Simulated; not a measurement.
C$_{2}$H$_{4}$OSi: single-point calculation

C$_{2}$H$_{4}$OSi, computed with RHF-CCSD(T), frozen core/def2-TZVPP.

The geometry comes from this level: PBE0-D4/def2-TZVP.

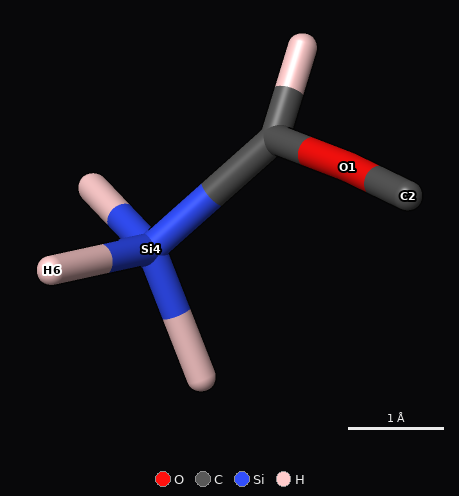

Figure 1. The structure (stick view, seen at a tilt; atoms are numbered from 1 in the order of the input). Bond lengths as drawn: C–H 1.08 Å, C–O 1.16 to 1.36 Å, C–Si 1.82 Å and H–Si 1.48 to 1.49 Å.

## Input file
```yaml
crystal:
  periodic: [false, false, false]
  atoms:
    - {symbol: O, position_ang: [1.225896, -0.361696, 1.121742]}
    - {symbol: C, position_ang: [1.523050, -0.533572, 2.234256]}
    - {symbol: C, position_ang: [0.812367, -0.151596, -0.161710]}
    - {symbol: Si, position_ang: [-0.934723, 0.239481, -0.497532]}
    - {symbol: H, position_ang: [1.647976, -0.246050, -0.836944]}
    - {symbol: H, position_ang: [-1.395120, 1.497083, 0.160768]}
    - {symbol: H, position_ang: [-1.008688, 0.388376, -1.972523]}
    - {symbol: H, position_ang: [-1.870747, -0.832016, -0.048068]}
basis:
  gaussian: {orbitals: def2-TZVPP}
correlation: {method: ccsd_t}
```

Run as:
```bash
dft run in.yaml --threads 2 --pin off --events-out ev --progress --plain --max-ram 4352MiB
```

## What the program printed
```
Functional definition: HF
  name "HF"
  cite "Fock, Z. Phys. 61, 126 (1930) doi:10.1007/BF01340294"
  parent pbe
  exchange = exact_x
  correlation = 0
1145 factors; integrals over basis functions are off by at most 1.1e-3 eV
mean field evaluation 1: about -12017.1904 eV, gradient 2.9e1 eV
mean field evaluation 2: about -12017.4661 eV, gradient 3.0e1 eV
mean field evaluation 4: about -12020.1120 eV, gradient 5.6e0 eV
mean field evaluation 8: about -12020.2128 eV, gradient 4.8e-1 eV
mean field evaluation 16: about -12017.1891 eV, gradient 2.9e1 eV
mean field -12020.21406187 eV, -441.7347191800 hartree, gradient 2.2e-6 eV, S^2 0.000000; 0 other end points of the search recorded, 0 dependent functions left out; unrestricted orbitals would lower it
8 core orbitals not correlated: weight in the atoms' cores, before any rotation towards them, 1.000 or more for the frozen orbitals, at most 0.000 for the correlated occupied ones
reference -12020.21406187 eV, -441.7347191800 hartree; 11, 11 occupied and 172, 172 virtual orbitals, 1145 factors
second order -18.08139522 eV of doubles, -0.00000000 eV of singles
cycle   1  -18.02690057 eV  change    5.4e-2 eV  update   1.5e-1
cycle   2  -18.63768127 eV  change   -6.1e-1 eV  update   6.6e-2
cycle   3  -18.87858221 eV  change   -2.4e-1 eV  update   3.7e-2
cycle   4  -18.87552351 eV  change    3.1e-3 eV  update   1.4e-2
cycle   5  -18.86795055 eV  change    7.6e-3 eV  update   8.2e-3
cycle   6  -18.87259031 eV  change   -4.6e-3 eV  update   3.6e-3
cycle   7  -18.87187074 eV  change    7.2e-4 eV  update   1.5e-3
cycle   8  -18.87193739 eV  change   -6.7e-5 eV  update   4.8e-4
cycle   9  -18.87224488 eV  change   -3.1e-4 eV  update   1.7e-4
cycle  10  -18.87228560 eV  change   -4.1e-5 eV  update   8.4e-5
cycle  11  -18.87223667 eV  change    4.9e-5 eV  update   2.9e-5
cycle  12  -18.87226504 eV  change   -2.8e-5 eV  update   1.2e-5
cycle  13  -18.87226709 eV  change   -2.0e-6 eV  update   3.9e-6
```

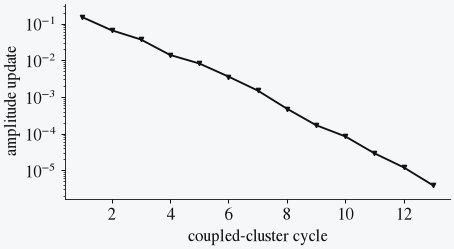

Figure 2. Convergence of the coupled-cluster equations: amplitude update against the coupled-cluster cycle. The residual falls at every step.

```
perturbative correction -0.94187304 eV, -0.0346131957 hartree
Total energy: -12040.02820199 eV, -442.4628753990 hartree
```

## Summary

| quantity | value |
| --- | --- |
| outcome | converged |
| total energy | −12040.0282 eV |
| mean-field energy | −12020.2141 eV |
| CCSD correlation | −18.8723 eV |
| (T) correction | −0.9419 eV |
| T1 diagnostic | 0.024 |
| SCF solution under orbital rotations | stable within restricted orbitals |
| hardware | 2 threads of Intel Xeon @ 2.50GHz, 11 GiB of memory available, shared host |
| wall time | 53 s (CPU time 1.7 min) |
| peak memory | 2.1 GiB |
